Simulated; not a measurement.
# How λ of MoP₂ changes with the meshes

MoP₂, orthorhombic, space group Cmc2₁ (No. 36), with a = 3.124 Å, b = 11.144 Å and c = 4.951 Å. Computed with PBEsol. λ is the coupling constant of electrons and phonons, and the mesh of the coupling is the one on which the scattering of electrons was summed.

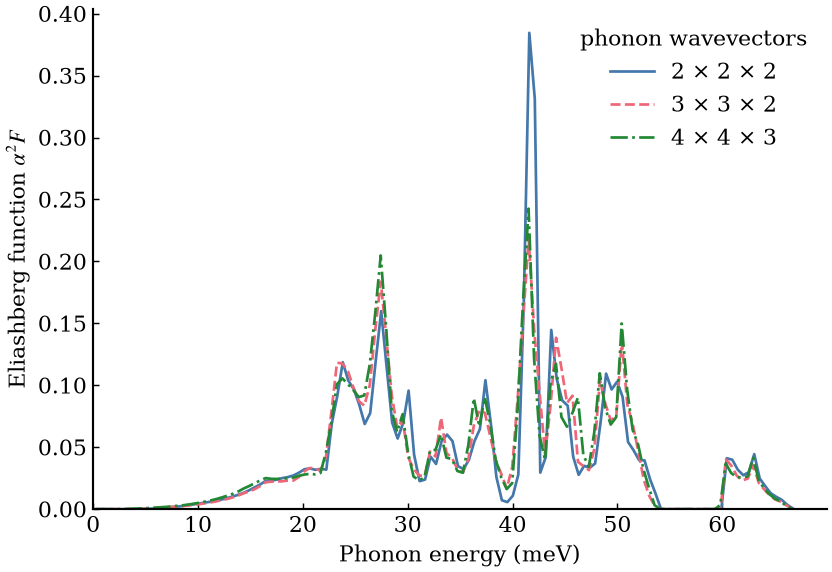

| phonon wavevectors | k-points | mesh of the coupling | λ | mean resistivity at 300 K (μΩ cm) |
| --- | --- | --- | --- | --- |
| 2 × 2 × 2 | 8 × 8 × 4 | 12 × 12 × 8 | 0.168 | 42.0 |
| 3 × 3 × 2 | 9 × 9 × 6 | 16 × 16 × 8 | 0.169 | 43.3 |
| 4 × 4 × 3 | 12 × 12 × 9 | 20 × 20 × 12 | 0.173 | 44.7 |

From the coarsest to the finest set of meshes λ goes from 0.168 to 0.173; the last step changes it by 2.5 %. The meshes of electrons and phonons grow together, so the change belongs to both. Halving the mesh of the coupling within the last run changes λ by 6 %, so it is settled no better than that. How far the last value still is from that of endlessly fine meshes can't be read off these runs.

Run times and hardware (DFPT phonons and electron-phonon coupling, PBEsol, MoP2, 6 atoms, cutoff 420 eV), all on 1 × NVIDIA GB200 (shared by up to 2 runs) with 16 threads of Arm Neoverse V2, shared host:

| k-mesh | q-mesh | dense mesh | wall time |
| --- | --- | --- | --- |
| 8×8×4 | 2×2×2 | 12×12×8 | 37 s |
| 9×9×6 | 3×3×2 | 16×16×8 | 1.9 min |
| 12×12×9 | 4×4×3 | 20×20×12 | 7.8 min |
